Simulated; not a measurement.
# Which line is the isotropic one? ⁷Li in Li₂MnP₂O₇

Li₂MnP₂O₇ (space group P1, No. 1). Each Mn ion has spin 5/2; the little of its spin density that sits at the other nuclei shifts their NMR lines. That density was computed with PBEsol (U = 3.9 eV on Mn), relaxed atoms and all moments parallel, and scaled down to the polarisation that a field gives above the ordering temperature, as S(S + 1)/(T − θ), with θ set to zero, which leaves the size of the shifts rough. The spread of the sidebands comes from the dipole fields of the ions. The spectra are drawn for 4.7 T (77.8 MHz) and 340 K, with lines of a set width; real ones are often much broader and then run together.

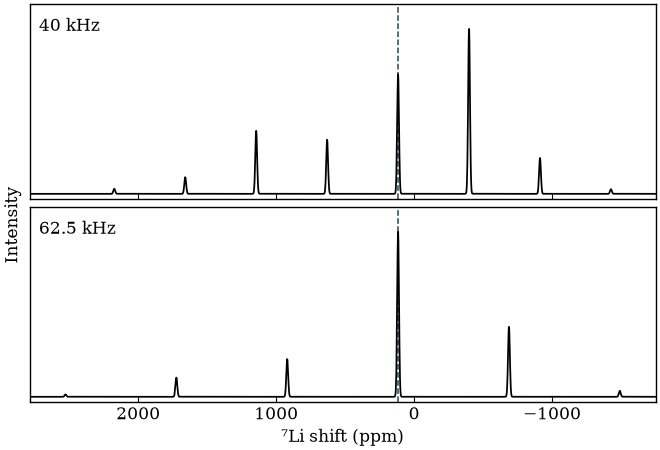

The isotropic line stands at 116 ppm (dashed) in both spectra. All others are sidebands, 514 ppm apart at 40 kHz and 804 ppm at 62.5 kHz, so they move when the rate changes and give themselves away. At 40 kHz a sideband is even stronger than the isotropic line. Orbital shifts and those from an anisotropic g aren't included. Quadrupolar couplings are left out too. Whether Li₂MnP₂O₇ takes this structure at room conditions isn't tested here.

Cost of the run (SCF and fields at the nuclei, PBEsol+U, spin-polarised, Li2MnP2O7, 24 atoms, k-mesh 4×4×4, cutoff 420 eV): 2.5 min of wall time on 4 threads of Arm Neoverse V1, shared host.
